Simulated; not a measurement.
**Geometry relaxation of C$_{4}$H$_{13}$GeN (charge +1) (part 1 of 3)**

- system: C$_{4}$H$_{13}$GeN (GeH2Me(NMeEt)), charge +1, multiplicity 2
- method: UKS B3LYP-D4/def2-SVP

The geometry: B3LYP-D4/def2-SVP start. Figures and captions count atoms from 1; the log counts them from 0 in places.

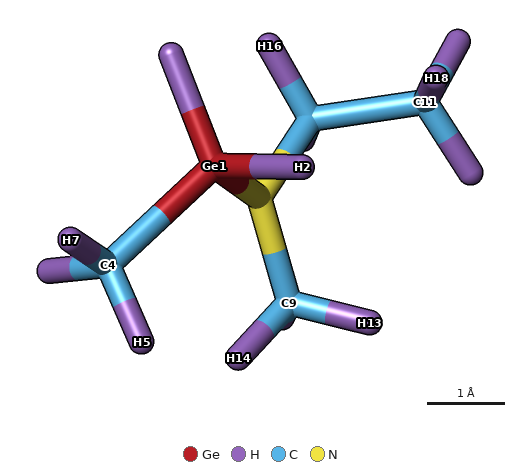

The starting structure (stick view, seen at a tilt; atoms are numbered from 1 in the order of the input). Sticks mark near contacts. Bond lengths as drawn: C–C 1.53 Å, C–Ge 1.96 Å, C–H 1.10 to 1.11 Å, C–N 1.45 Å, Ge–H 1.54 to 1.56 Å and Ge–N 1.85 Å.

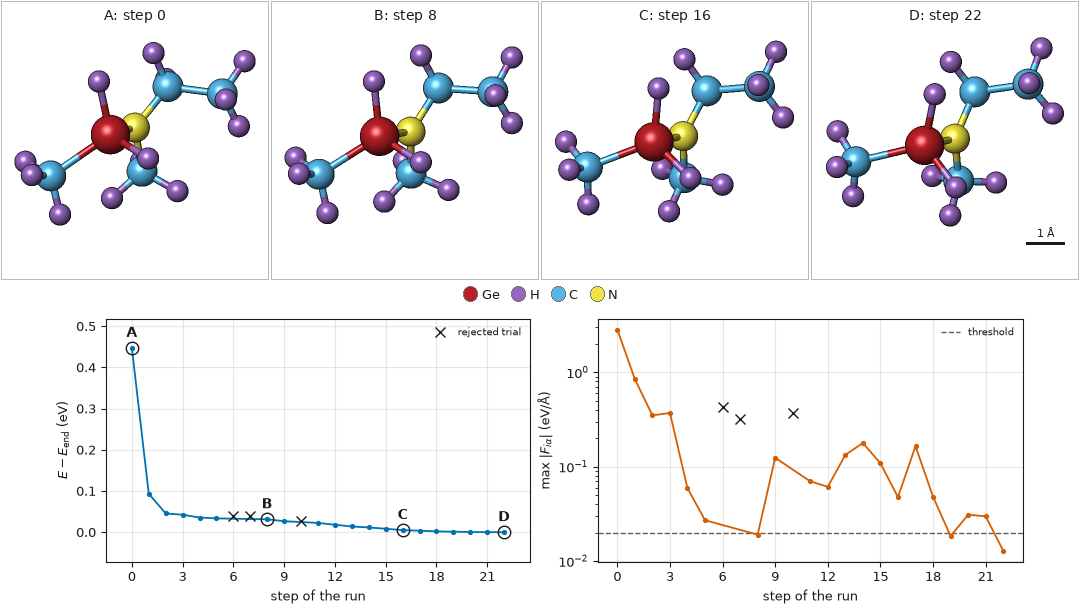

Frames of the relaxation (ball-and-stick view, seen at a tilt) above the curves, on which the letters mark them (the first geometry is step 0 here and step 1 in the log).

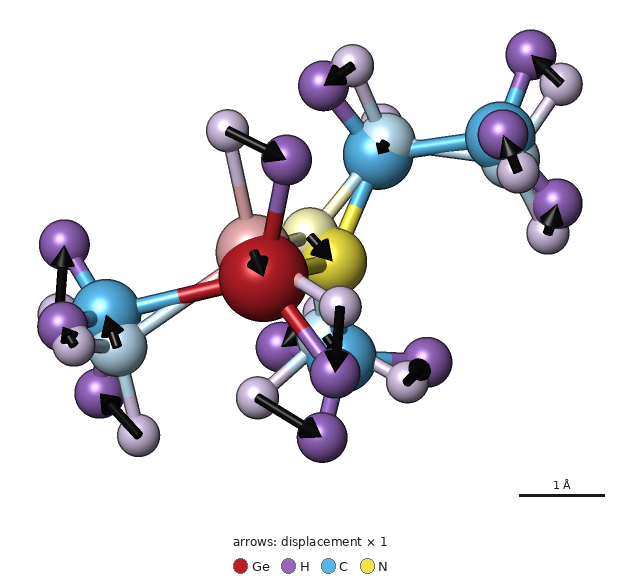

Start (faint) and end (solid) with the displacements as black arrows, at true length (ball-and-stick view, seen at a tilt). The two geometries are laid on each other by the best rigid fit. The energy falls by 0.447 eV in 22 geometry steps. Largest force component: 2.8 eV/Å at the start, 0.013 eV/Å at the end. The line search rejected the trial steps at points 6, 7, 10 (counted from 0) and went back. The largest move after the best rigid fit is that of H14, 0.99 Å. By element the largest moves are H 0.99 Å, C 0.42 Å, N 0.42 Å, Ge 0.36 Å. Among the contacts that change: Ge1–N8 1.853 → 1.975 Å, Ge1–H2 1.558 → 1.534 Å, Ge1–C4 1.961 → 1.946 Å, Ge1–H3 1.545 → 1.531 Å. Among the angles that change: H2–Ge1–N8 113.4° → 100.9°, H2–Ge1–C4 109.0° → 115.5°, H2–Ge1–H3 108.6° → 114.7°. (Atoms are counted from 1 in the order of the input.)

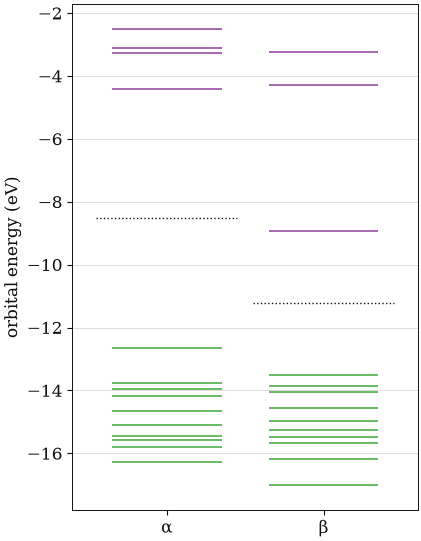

Orbital energies near the frontier for α and β spins; the dotted line parts filled from empty levels, and levels within 0.02 eV of each other stand side by side. α: highest filled −12.65 eV, lowest empty −4.40 eV, 8.25 eV apart; β: highest filled −13.51 eV, lowest empty −8.94 eV, 4.57 eV apart.

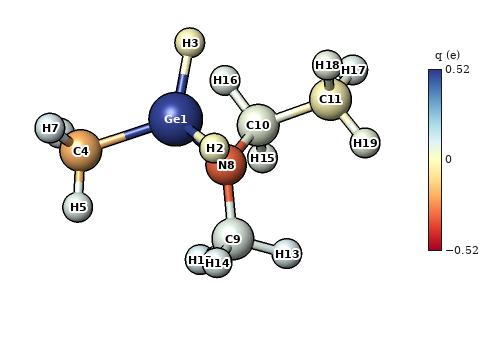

Mulliken charges, as the colour of each atom (ball-and-stick view, seen at a tilt; atoms are numbered from 1 in the order of the input). By element: Ge +0.49, H −0.01 to +0.11, C −0.19 to +0.08 and N −0.32 e.

These pictures come from the run below.

### Input file
```yaml
crystal:
  periodic: [false, false, false]
  atoms:
    - {symbol: Ge, position_ang: [0.714035, 1.291574, 0.259666]}
    - {symbol: H, position_ang: [1.309225, 1.036347, 1.676715]}
    - {symbol: H, position_ang: [1.878397, 1.497819, -0.734556]}
    - {symbol: C, position_ang: [-0.470096, 2.852548, 0.337264]}
    - {symbol: H, position_ang: [-1.226154, 2.737470, 1.128377]}
    - {symbol: H, position_ang: [-0.981656, 2.985265, -0.627667]}
    - {symbol: H, position_ang: [0.118338, 3.757071, 0.555120]}
    - {symbol: N, position_ang: [-0.248541, -0.145176, -0.405431]}
    - {symbol: C, position_ang: [-1.532772, -0.467854, 0.181680]}
    - {symbol: C, position_ang: [0.470442, -1.273016, -0.977399]}
    - {symbol: C, position_ang: [1.039353, -2.284644, 0.025954]}
    - {symbol: H, position_ang: [-2.157959, -1.021198, -0.545309]}
    - {symbol: H, position_ang: [-1.481831, -1.089036, 1.102045]}
    - {symbol: H, position_ang: [-2.082196, 0.450956, 0.442082]}
    - {symbol: H, position_ang: [-0.210937, -1.801231, -1.674066]}
    - {symbol: H, position_ang: [1.294340, -0.881592, -1.599732]}
    - {symbol: H, position_ang: [1.555185, -3.107692, -0.495926]}
    - {symbol: H, position_ang: [1.766104, -1.806358, 0.703424]}
    - {symbol: H, position_ang: [0.246724, -2.731235, 0.647750]}
basis:
  gaussian: {orbitals: def2-SVP}
total_charge: 1
magnetization: {spin_polarized: true, initial_magnetization: 1}
hamiltonian: {xc: {name: B3LYP}, dispersion: d4}
scf: {lower_state_search: "off"}
output: {orbitals: {seedname: orbitals}}
relax: {f_tol: 0.02, max_steps: 100}
```

Launch command:
```bash
dft run in.yaml --threads 4 --pin off --events-out ev --progress --plain --max-ram 8704MiB
```

### Output
```
Functional definition: B3LYP
  name "B3LYP"
  cite "Stephens, Devlin, Chabalowski & Frisch, J. Phys. Chem. 98, 11623 (1994) doi:10.1021/j100096a001"
  cite "Becke, Phys. Rev. A 38, 3098 (1988) doi:10.1103/PhysRevA.38.3098"
  cite "Lee, Yang & Parr, Phys. Rev. B 37, 785 (1988) doi:10.1103/PhysRevB.37.785"
  cite "Vosko, Wilk & Nusair, Can. J. Phys. 58, 1200 (1980) doi:10.1139/p80-159"
  parameter a0 = 0.2
  parameter ax = 0.72
  parameter ac = 0.81
  exchange = (1 - a0 - ax)*slater_x + ax*b88_x + a0*exact_x
  correlation = (1 - ac)*vwn_rpa_c + ac*lyp_c
these checks for a lower state are left out or cut short: stability, starts, cluster_reference, orbital_swaps, neighbouring_geometries, increment
1878 factors; integrals over basis functions are off by at most 3.3e-4 eV
mean field evaluation 1: about -62325.0713 eV, gradient 6.9e1 eV
mean field evaluation 2: about -62255.8321 eV, gradient 1.3e2 eV
mean field evaluation 4: about -62348.9592 eV, gradient 1.9e1 eV
mean field evaluation 8: about -62350.7524 eV, gradient 2.2e-1 eV
mean field evaluation 16: about -62350.7782 eV, gradient 2.6e-4 eV
mean field -62350.77818684 eV, -2291.3488354910 hartree, gradient 4.8e-6 eV, S^2 0.755150; 0 other end points of the search recorded, 0 dependent functions left out
the calculation of the forces begins
reference -62350.77850658 eV, -2291.3488472411 hartree; 38, 37 occupied and 129, 130 virtual orbitals, 1878 factors
relax step   1: F+E_penalty+E_count = -62351.38755788 eV  Δ(F+E_penalty+E_count) = +0.000e0 eV  max|allowed force component| = 2.842e0 eV/Å  Δτ_max = 0.0000 Å  (20 SCF iters, accepted)
these checks for a lower state are left out or cut short: stability, starts, cluster_reference, orbital_swaps, neighbouring_geometries, increment
1878 factors; integrals over basis functions are off by at most 3.4e-4 eV
mean field -62351.13872267 eV, -2291.3620849383 hartree, gradient 4.5e-6 eV, S^2 0.754826; 0 other end points of the search recorded, 0 dependent functions left out
[... from here on the field's lines of each further geometry are left out, up to the last ...]
relax step   2: F+E_penalty+E_count = -62351.74140096 eV  Δ(F+E_penalty+E_count) = -3.538e-1 eV  max|allowed force component| = 8.461e-1 eV/Å  Δτ_max = 0.1922 Å  (20 SCF iters, accepted)
relax step   3: F+E_penalty+E_count = -62351.78903997 eV  Δ(F+E_penalty+E_count) = -4.764e-2 eV  max|allowed force component| = 3.503e-1 eV/Å  Δτ_max = 0.0537 Å  (21 SCF iters, accepted)
relax step   4: F+E_penalty+E_count = -62351.79225159 eV  Δ(F+E_penalty+E_count) = -3.212e-3 eV  max|allowed force component| = 3.709e-1 eV/Å  Δτ_max = 0.1525 Å  (20 SCF iters, accepted)
relax step   5: F+E_penalty+E_count = -62351.79907367 eV  Δ(F+E_penalty+E_count) = -6.822e-3 eV  max|allowed force component| = 5.919e-2 eV/Å  Δτ_max = 0.0617 Å  (20 SCF iters, accepted)
relax step   6: F+E_penalty+E_count = -62351.80107911 eV  Δ(F+E_penalty+E_count) = -2.005e-3 eV  max|allowed force component| = 2.709e-2 eV/Å  Δτ_max = 0.0558 Å  (19 SCF iters, accepted)
relax step   7: F+E_penalty+E_count = -62351.79536672 eV  Δ(F+E_penalty+E_count) = +5.712e-3 eV  max|allowed force component| = 4.332e-1 eV/Å  Δτ_max = 0.1969 Å  (19 SCF iters, rejected (line search))
relax step   8: F+E_penalty+E_count = -62351.79603239 eV  Δ(F+E_penalty+E_count) = +5.047e-3 eV  max|allowed force component| = 3.206e-1 eV/Å  Δτ_max = 0.0984 Å  (19 SCF iters, rejected (line search))
relax step   9: F+E_penalty+E_count = -62351.80339542 eV  Δ(F+E_penalty+E_count) = -2.316e-3 eV  max|allowed force component| = 1.904e-2 eV/Å  Δτ_max = 0.0480 Å  (19 SCF iters, accepted)
relax step  10: F+E_penalty+E_count = -62351.80790849 eV  Δ(F+E_penalty+E_count) = -4.513e-3 eV  max|allowed force component| = 1.244e-1 eV/Å  Δτ_max = 0.0974 Å  (19 SCF iters, accepted)
relax step  11: F+E_penalty+E_count = -62351.80630009 eV  Δ(F+E_penalty+E_count) = +1.608e-3 eV  max|allowed force component| = 3.754e-1 eV/Å  Δτ_max = 0.1141 Å  (19 SCF iters, rejected (line search))
relax step  12: F+E_penalty+E_count = -62351.81209938 eV  Δ(F+E_penalty+E_count) = -4.191e-3 eV  max|allowed force component| = 6.990e-2 eV/Å  Δτ_max = 0.0558 Å  (19 SCF iters, accepted)
relax step  13: F+E_penalty+E_count = -62351.81660110 eV  Δ(F+E_penalty+E_count) = -4.502e-3 eV  max|allowed force component| = 6.133e-2 eV/Å  Δτ_max = 0.0735 Å  (20 SCF iters, accepted)
relax step  14: F+E_penalty+E_count = -62351.82072323 eV  Δ(F+E_penalty+E_count) = -4.122e-3 eV  max|allowed force component| = 1.335e-1 eV/Å  Δτ_max = 0.1097 Å  (19 SCF iters, accepted)
relax step  15: F+E_penalty+E_count = -62351.82316554 eV  Δ(F+E_penalty+E_count) = -2.442e-3 eV  max|allowed force component| = 1.783e-1 eV/Å  Δτ_max = 0.0631 Å  (19 SCF iters, accepted)
relax step  16: F+E_penalty+E_count = -62351.82624862 eV  Δ(F+E_penalty+E_count) = -3.083e-3 eV  max|allowed force component| = 1.087e-1 eV/Å  Δτ_max = 0.0396 Å  (20 SCF iters, accepted)
relax step  17: F+E_penalty+E_count = -62351.82958983 eV  Δ(F+E_penalty+E_count) = -3.341e-3 eV  max|allowed force component| = 4.765e-2 eV/Å  Δτ_max = 0.0885 Å  (18 SCF iters, accepted)
relax step  18: F+E_penalty+E_count = -62351.83094503 eV  Δ(F+E_penalty+E_count) = -1.355e-3 eV  max|allowed force component| = 1.650e-1 eV/Å  Δτ_max = 0.1541 Å  (19 SCF iters, accepted)
relax step  19: F+E_penalty+E_count = -62351.83259427 eV  Δ(F+E_penalty+E_count) = -1.649e-3 eV  max|allowed force component| = 4.804e-2 eV/Å  Δτ_max = 0.0151 Å  (16 SCF iters, accepted)
relax step  20: F+E_penalty+E_count = -62351.83337249 eV  Δ(F+E_penalty+E_count) = -7.782e-4 eV  max|allowed force component| = 1.843e-2 eV/Å  Δτ_max = 0.0388 Å  (21 SCF iters, accepted)
relax step  21: F+E_penalty+E_count = -62351.83419245 eV  Δ(F+E_penalty+E_count) = -8.200e-4 eV  max|allowed force component| = 3.096e-2 eV/Å  Δτ_max = 0.0989 Å  (19 SCF iters, accepted)
the calculation of the forces begins
reference -62351.23512197 eV, -2291.3656275471 hartree; 38, 37 occupied and 129, 130 virtual orbitals, 1878 factors
relax step  22: F+E_penalty+E_count = -62351.83453192 eV  Δ(F+E_penalty+E_count) = -3.395e-4 eV  max|allowed force component| = 2.982e-2 eV/Å  Δτ_max = 0.0530 Å  (20 SCF iters, accepted)
these checks for a lower state are left out or cut short: stability, starts, cluster_reference, orbital_swaps, neighbouring_geometries, increment
1878 factors; integrals over basis functions are off by at most 3.9e-4 eV
mean field -62351.23501294 eV, -2291.3656235406 hartree, gradient 2.1e-6 eV, S^2 0.754748; 0 other end points of the search recorded, 0 dependent functions left out
the calculation of the forces begins
reference -62351.23533734 eV, -2291.3656354619 hartree; 38, 37 occupied and 129, 130 virtual orbitals, 1878 factors
relax step  23: F+E_penalty+E_count = -62351.83470350 eV  Δ(F+E_penalty+E_count) = -1.716e-4 eV  max|allowed force component| = 1.289e-2 eV/Å  Δτ_max = 0.0146 Å  (15 SCF iters, accepted)
Total energy: -62351.83502789 eV, -2291.3876736833 hartree
Atom 0 at     0.696496     1.342602     0.618967 Å, force    -0.009758     0.003226     0.009931 eV/Å
Atom 1 at     0.646291     1.141288     2.139243 Å, force     0.002702     0.005297    -0.005116 eV/Å
Atom 2 at     2.075920     1.128048    -0.009751 Å, force    -0.007011     0.002329     0.000906 eV/Å
Atom 3 at    -0.351035     2.833687    -0.065241 Å, force     0.007081    -0.004518    -0.005065 eV/Å
Atom 4 at    -1.377841     2.801869     0.326343 Å, force     0.004847    -0.003512    -0.000397 eV/Å
Atom 5 at    -0.365759     2.822779    -1.164472 Å, force    -0.000760     0.000838     0.008399 eV/Å
Atom 6 at     0.124859     3.766701     0.274735 Å, force     0.001861     0.001184    -0.001966 eV/Å
Atom 7 at    -0.276744    -0.258976    -0.003082 Å, force    -0.006033    -0.012888    -0.008151 eV/Å
Atom 8 at    -1.603245    -0.542777     0.479115 Å, force     0.006028     0.006812     0.002023 eV/Å
Atom 9 at     0.319309    -1.193926    -0.935844 Å, force    -0.004830     0.002923     0.006330 eV/Å
Atom 10 at     1.219140    -2.208395    -0.194117 Å, force    -0.001774    -0.000107    -0.000841 eV/Å
Atom 11 at    -2.330392    -0.371350    -0.340694 Å, force     0.005073    -0.005741     0.005299 eV/Å
Atom 12 at    -1.689029    -1.608040     0.759891 Å, force     0.000096     0.006636    -0.001568 eV/Å
Atom 13 at    -1.869597     0.093898     1.333348 Å, force     0.002545    -0.007112    -0.010269 eV/Å
Atom 14 at    -0.479430    -1.721894    -1.480812 Å, force     0.003892     0.003337     0.003299 eV/Å
Atom 15 at     0.928580    -0.625308    -1.657386 Å, force    -0.001256    -0.004595     0.003688 eV/Å
Atom 16 at     1.645404    -2.895145    -0.940157 Å, force    -0.000630     0.004907     0.003229 eV/Å
Atom 17 at     2.047286    -1.707236     0.328322 Å, force    -0.004523    -0.003544    -0.004528 eV/Å
Atom 18 at     0.639788    -2.797808     0.531585 Å, force     0.002449     0.004528    -0.005203 eV/Å
Dipole moment:    -0.352932    -0.341653    -0.168738 e Å
Checks for a lower state left out: stability, starts, cluster_reference, orbital_swaps, neighbouring_geometries, increment
```

### Trajectory as extended XYZ (Å, eV, eV/Å), 23 frames, from step=1 to step=23
```
19
Properties=species:S:1:pos:R:3:forces:R:3 step=1 energy=-62351.38756
Ge    0.7140    1.2916    0.2597    1.3865   2.8420   0.4251
H     1.3092    1.0363    1.6767   -0.3167  -0.5084  -0.2273
H     1.8784    1.4978   -0.7346   -0.1944  -0.2643   0.0220
C    -0.4701    2.8525    0.3373   -0.2581  -0.2949  -0.0783
H    -1.2262    2.7375    1.1284    0.0232   0.0117   0.0155
H    -0.9817    2.9853   -0.6277    0.0258   0.0649  -0.0059
H     0.1183    3.7571    0.5551    0.1052  -0.1063  -0.0210
N    -0.2485   -0.1452   -0.4054   -0.4483  -2.5745   1.1197
C    -1.5328   -0.4679    0.1817   -0.9497   0.5666  -0.5696
C     0.4704   -1.2730   -0.9774    0.0798   0.0139  -1.4829
C     1.0394   -2.2846    0.0260   -0.0211  -0.0235   0.8340
H    -2.1580   -1.0212   -0.5453    0.1866  -0.0814   0.0685
H    -1.4818   -1.0890    1.1020    0.4325   0.0199  -0.1546
H    -2.0822    0.4510    0.4421    0.1442  -0.0259   0.0488
H    -0.2109   -1.8012   -1.6741   -0.0511   0.0763   0.1835
H     1.2943   -0.8816   -1.5997   -0.0514   0.0773   0.1466
H     1.5552   -3.1077   -0.4959   -0.1039   0.2257  -0.1761
H     1.7661   -1.8064    0.7034    0.0089  -0.0194  -0.0681
H     0.2467   -2.7312    0.6478    0.0019   0.0002  -0.0798
```

The B3LYP-D4/def2-SVP relaxation behind this (19 atoms in its input) took 1.9 min of wall time on 4 threads of Arm Neoverse V2. The host was shared, and the program was a development build.
